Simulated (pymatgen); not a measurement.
# X-ray and neutron powder patterns of CaFeF₅

CaFeF₅ in the monoclinic space group C2/c; a = 9.043 Å, b = 6.488 Å, c = 7.637 Å and β = 115.3° (computed by DFT). Both patterns were computed from this one structure by kinematic theory, for X-rays of 0.6199 Å and neutrons of 1.5402 Å (nuclear scattering alone). The axis d doesn’t depend on the wavelength, so lines of the same planes stand at the same place.

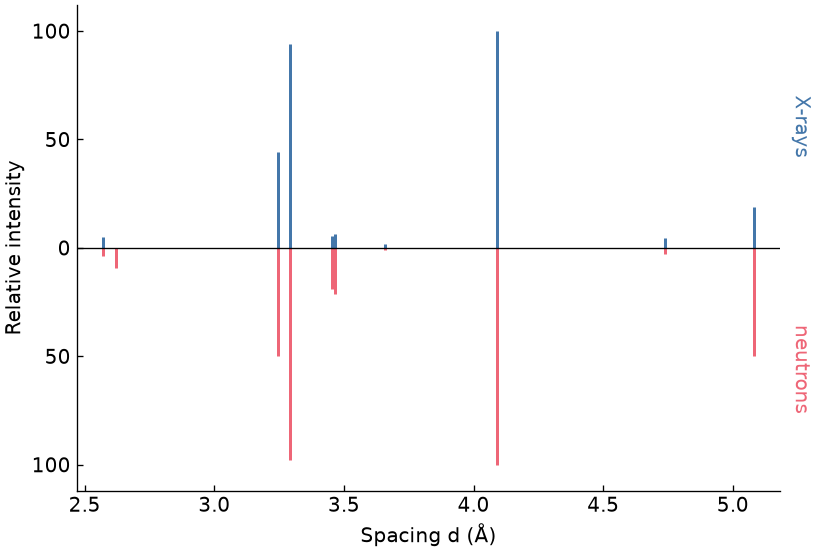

(200), at d = 4.089 Å, is the strongest line with both in the range shown. (110) goes from 19 % with X-rays to 50 % with neutrons. X-rays scatter from electrons, so Fe with 26 of them outweighs F with 9, and the atoms' scattering falls off towards small d. Neutrons scatter from nuclei, without such a fall-off, and with scattering lengths that have nothing to do with the number of electrons: 9.4 fm for Fe, 4.7 fm for Ca and 5.7 fm for F. The X-ray pattern was computed with B factors of 1.4 to 1.7 Å², the neutron pattern with the atoms at rest. Both patterns are scaled to their strongest line in the range shown; lines under about 1 % are missing. The run says nothing on whether this crystal structure is the stable one.

What the underlying runs cost (pymatgen, CaFeF5), all on 1 thread of Arm Neoverse N1, shared host:

| run | wall time |
| --- | --- |
| X-ray powder pattern | 4.3 s |
| neutron powder pattern | 3.7 s |
